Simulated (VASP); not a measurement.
# Match the bands to the compounds

ZrS₂ and HfS₂ in one structure type (P3̄m1), both calculated in VASP with the LDA functional. They differ in one element alone, Zr and Hf, which stand in one column of the periodic table. Each panel has its zero at its own valence-band top.

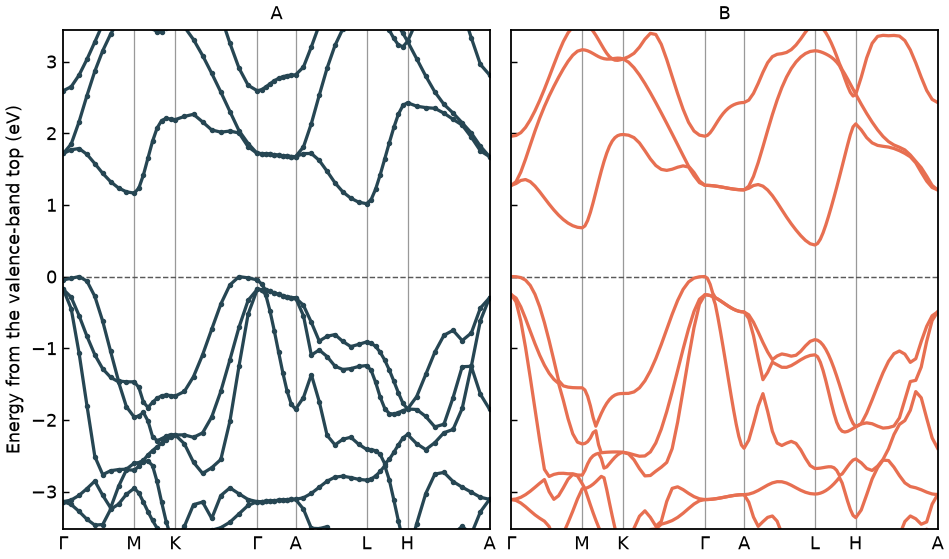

**Which panel shows which compound? The gap rises down the column in these runs.**

A is HfS₂ and B is ZrS₂.

| compound | a (Å) | gap on the path (eV) | kind | valence top | conduction bottom |
| --- | --- | --- | --- | --- | --- |
| ZrS₂ | 3.60 | 0.44 | indirect | Γ | L |
| HfS₂ | 3.63 | 1.02 | indirect | between Γ and M (about 22 % of the way from Γ) | L |

Both gaps are indirect on this path. Spin–orbit coupling is left out, which matters most for the heaviest of them.

What the underlying runs cost (VASP, SCF and bands, LDA, 3 atoms), on shared hosts:

| formula | k-mesh | cutoff | hardware | wall time |
| --- | --- | --- | --- | --- |
| ZrS2 | 7×7×4 | 400 eV | 2 MPI ranks of Intel Xeon Platinum 8488C (Sapphire Rapids) | 70 s |
| HfS2 | 8×8×4 | 350 eV | 4 MPI ranks of AMD EPYC 7R43 (Zen 3) | 31 s |
